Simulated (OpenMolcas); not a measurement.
## Energy and gradient calculation, with input and output: GeH5 (charge −1) (part 1 of 2)

GeH5, charge −1, SMILES [H][Ge-]([H])([H])([H])[H], computed with B3LYP/6-31G*, RKS (OpenMolcas 26.06).

The geometry comes from this level: GFN2-xTB.

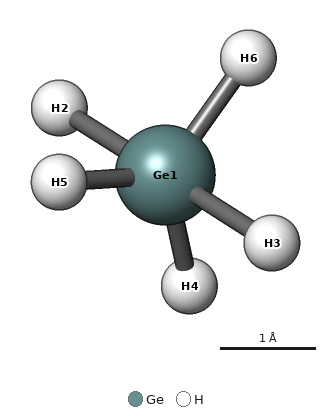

Fig. 1: The structure as given in the input (ball-and-stick view, seen at a tilt; atoms are numbered from 1 in the order of the input). Sticks mark near contacts. Bond lengths as drawn: Ge–H 1.51 to 1.78 Å.

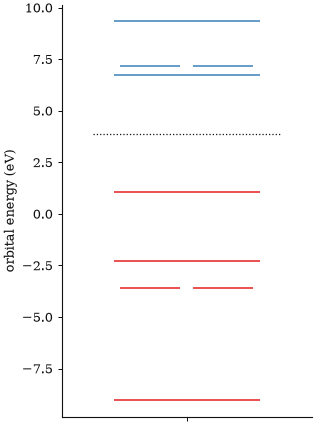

Fig. 2: Orbital energies near the frontier; the dotted line parts filled from empty levels, and levels within 0.02 eV of each other stand side by side. Highest filled 1.08 eV, lowest empty 6.71 eV, 5.63 eV apart.

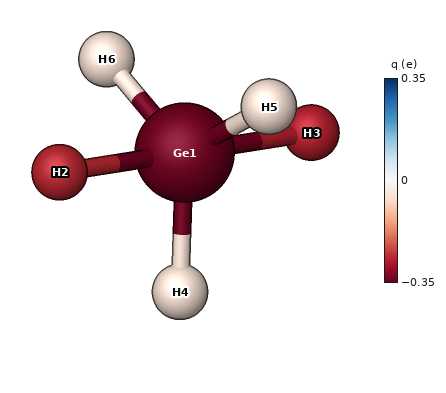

Fig. 3: Mulliken charges, as the colour of each atom (ball-and-stick view, seen at a tilt; atoms are numbered from 1 in the order of the input). By element: Ge −0.34 and H −0.27 to −0.04 e.

The input that produced these results follows, with the program's output.

## Input file
```
&GATEWAY
 BASLIB=$CurrDir
 COORD=struct.xyz
 BASIS=6-31Gs
 GROUP=NoSym

&SEWARD
 GRIDINPUT
 Grid=UltraFine
 End of Grid

&SCF
 CHARGE=-1
 KSDFT=B3LYP
 THRESHOLDS=1e-10 1e-07 1e-07 1e-05
 PRORBITALS=1 2

&ALASKA
```

## File struct.xyz
```
6

Ge     0.000170    -0.001050     0.006590
H     -0.023480    -0.005740     1.768690
H      0.022000     0.009450    -1.774870
H      1.514900     0.010990     0.015670
H     -0.767040     1.304120     0.000050
H     -0.746540    -1.317780    -0.016130
```

Command:
```bash
export MOLCAS_MEM=1860
pymolcas mol.input > mol.log
```

## The program's output
```
--- Start Module: gateway ---

                                              &GATEWAY

                       available to each process: 1.9 GB of memory, 1 thread

 Basis Set     1 Label: GE.6-31GS
 Basis set is read from library:.
 basistype.tbl is not found

 Basis Set     2 Label: H.6-31GS
 Basis set is read from library:.
 basistype.tbl is not found

++    Symmetry information:
      ---------------------

                    Character Table for C1

                             E
                    a        1  x, y, xy, Rz, z, xz, Ry, yz, Rx, I
--

++    Basis set information:
      ----------------------

      Basis set label: GE.6-31GS.........

      Electronic valence basis set:
      ------------------
      Associated Effective Charge  32.000000 au
      Associated Actual Charge     32.000000 au
      Nuclear Model: Point charge

      Shell  nPrim  nBasis  Cartesian Spherical Contaminant
         s      22       5        X
         p      16       4        X
         d       5       3        X

      Basis set label: H.6-31GS.........

      Electronic valence basis set:
      ------------------
      Associated Effective Charge   1.000000 au
      Associated Actual Charge      1.000000 au
      Nuclear Model: Point charge

      Shell  nPrim  nBasis  Cartesian Spherical Contaminant
         s       4       2        X
--

++    Molecular structure info:
      -------------------------

                    ************************************************
                    **** Cartesian Coordinates / bohr, angstrom ****
                    ************************************************

     Center  Label                x              y              z                     x              y              z
        1      GE1              0.000321      -0.001984       0.012453              0.000170      -0.001050       0.006590
        2      H2              -0.044371      -0.010847       3.342340             -0.023480      -0.005740       1.768690
        3      H3               0.041574       0.017858      -3.354018              0.022000       0.009450      -1.774870
        4      H4               2.862746       0.020768       0.029612              1.514900       0.010990       0.015670
        5      H5              -1.449496       2.464430       0.000094             -0.767040       1.304120       0.000050
        6      H6              -1.410756      -2.490243      -0.030481             -0.746540      -1.317780      -0.016130

                    ***************************************
                    *    InterNuclear Distances / bohr    *
                    ***************************************

               1 GE1           2 H2            3 H3            4 H4            5 H5            6 H6
    1 GE1      0.000000
    2 H2       3.330198        0.000000
    3 H3       3.366783        6.696971        0.000000
    4 H4       2.862567        4.407550        4.405448        0.000000
    5 H5       2.861000        4.389986        4.411244        4.956590        0.000000
    6 H6       2.860842        4.403446        4.409732        4.956976        4.954919        0.000000

                    *******************************************
                    *    InterNuclear Distances / angstrom    *
                    *******************************************

               1 GE1           2 H2            3 H3            4 H4            5 H5            6 H6
    1 GE1      0.000000
    2 H2       1.762265        0.000000
    3 H3       1.781625        3.543884        0.000000
    4 H4       1.514805        2.332375        2.331263        0.000000
    5 H5       1.513976        2.323080        2.334330        2.622914        0.000000
    6 H6       1.513892        2.330203        2.333529        2.623119        2.622030        0.000000

                    **************************************
                    *    Valence Bond Angles / degree    *
                    **************************************
                          Atom centers                 Phi
                      4 H4       1 GE1      5 H5       119.99
                      4 H4       1 GE1      6 H6       120.01
                      5 H5       1 GE1      6 H6       119.99
--

            Nuclear Potential Energy             54.77971447 au

--- Stop Module: gateway /rc=_RC_ALL_IS_WELL_ ---

--- Start Module: seward ---

                                              &SEWARD

                       available to each process: 1.9 GB of memory, 1 thread

               SEWARD will generate:
                  Multipole Moment integrals up to order  2
                  Kinetic Energy integrals
                  Nuclear Attraction integrals (point charge)
                  One-Electron Hamiltonian integrals
                  Velocity integrals
                  Orbital angular momentum around (  0.0003  -0.0018   0.0115 )
                  Velocity quadrupole around (  0.0003  -0.0018   0.0115 )
                  Two-Electron Repulsion integrals

                   Integrals are discarded if absolute value <: 1.00E-14
                   Integral cutoff threshold is set to       <: 1.00E-16

            Nuclear Potential Energy             54.77971447 au

      Basis set specifications :
      Symmetry species         a
      Basis functions           45

--- Stop Module: seward /rc=_RC_ALL_IS_WELL_ ---

--- Start Module: scf ---

                                                &SCF

                       available to each process: 1.9 GB of memory, 1 thread

 ###############################################################################
 ###     Minimized-density-differences option turned off!                    ###
 ###############################################################################
++    Input section:
      --------------

      Header of the integral files:

      Cartesian coordinates in angstrom:
      -----------------------------------------------------
      No.  Label        X            Y            Z
      -----------------------------------------------------
       1   GE1        0.00017000  -0.00105000   0.00659000
       2   H2        -0.02348000  -0.00574000   1.76869000
       3   H3         0.02200000   0.00945000  -1.77487000
       4   H4         1.51490000   0.01099000   0.01567000
       5   H5        -0.76704000   1.30412000   0.00005000
       6   H6        -0.74654000  -1.31778000  -0.01613000
      -----------------------------------------------------
      Nuclear repulsion energy =   54.77971447
--

++    Orbital specifications:
      -----------------------

      Symmetry species               1
                                     a
      Frozen orbitals                0
      Aufbau                        19
      Start temperature = 0.500
      End temperature   = 0.010
      Temperature Factor= 0.460
      Deleted orbitals               0
      Total number of orbitals      45
      Number of basis functions     45
--

      Molecular charge                          -1.000

      Numerical integration parameters
      --------------------------------
      Radial quadrature type:                         MHL
      Size of radial grid:                            99
      Lebedev angular grid:                           41
      Angular grid pruned with the crowding factor:  1.00E+10
                                 and fading factor:  1.00E+01
      Screening threshold for integral computation:   1.00E-11
      Radial quadrature accuracy:                     1.00E-25
      Maximum batch size:                             128
      AO values are stored on disk
      The same grid will be used for all iterations.

      DFT functional specifications
      -----------------------------
      Using Libxc version: 6.2.2
      Please cite the following reference:
      S. Lehtola, C. Steigemann, M. J.T. Oliveira, and M. A.L. Marques.,  SoftwareX 7, 1–5 (2018) doi:10.1016/j.softx.2017.11.002

      * B3LYP

++    Optimization specifications:
      ----------------------------

      SCF Algorithm: Conventional
      D(i)-D(i-1) density differences are used
      Number of density matrices in core                 5
      Maximum number of NDDO SCF iterations            400
      Maximum number of HF SCF iterations              400
      Threshold for SCF energy change             1.00E-10
      Threshold for density matrix                1.00E-07
      Threshold for Fock matrix                   1.00E-07
      Threshold for linear dependence             1.00E-09
      Threshold at which DIIS is turned on        1.50E-01
      Maximum depth in the DIIS procedure                5
      Maximum depth in the BFGS Hessian update          30
      Threshold at which QNR/C2DIIS is turned on  7.50E-02
      Threshold for Norm(delta) (QNR/C2DIIS)      1.00E-05
      All orbitals punched on: SCFORB
--

      Input vectors read from INPORB
      Orbital file label: *Guess orbitals

++ Convergence information
                                   B3LYP      iterations: Energy and convergence statistics

Iter     Tot. B3LYP      One-elec.       Two-elec.     Energy      Max Dij or  Max Fij      DNorm      TNorm      AccCon     Time
         Energy          Energy          Energy        Change      Delta Norm                                                in Sec.

 The total and one-electron energies are shifted by a value of      2000. a.u.

   1   -72.516792636 -1051.453943339   924.157436235   0.00E+00    1.57E-01*   1.58E+01*    5.86E+01   4.74E+02   None         1.
   2   -77.430219670 -1097.761302089   965.551367950  -4.91E+00*   2.91E-01*   4.09E-01*    5.73E+01   4.84E+02   EDIIS        0.
   3   -78.146259242 -1038.767265483   905.841291772  -7.16E-01*   2.37E-01*   4.23E-01*    5.72E+00   4.69E+02   EDIIS        0.
   4   -79.139609913 -1105.832063276   971.912738895  -9.93E-01*   2.94E-01*   2.99E-01*    5.18E+00   4.86E+02   EDIIS        0.
   5   -79.441397088 -1059.646553282   925.425441725  -3.02E-01*   1.14E-01*   1.67E-01*    2.27E+00   4.74E+02   EDIIS        0.
   6   -79.655524476 -1086.890393330   952.455154386  -2.14E-01*   8.91E-02*   9.07E-02*    5.96E-01   4.81E+02   EDIIS        0.
   7   -79.662821982 -1073.078261557   938.635725107  -7.30E-03*   4.74E-03*   4.59E-02*    4.83E-01   4.78E+02   EDIIS        0.

       Fermi aufbau procedure completed!
      nOcc=   19
```

The OpenMolcas run behind this (6 atoms in its input) took 11 s of wall time on one thread of Arm Neoverse V2. The host was shared with other jobs.
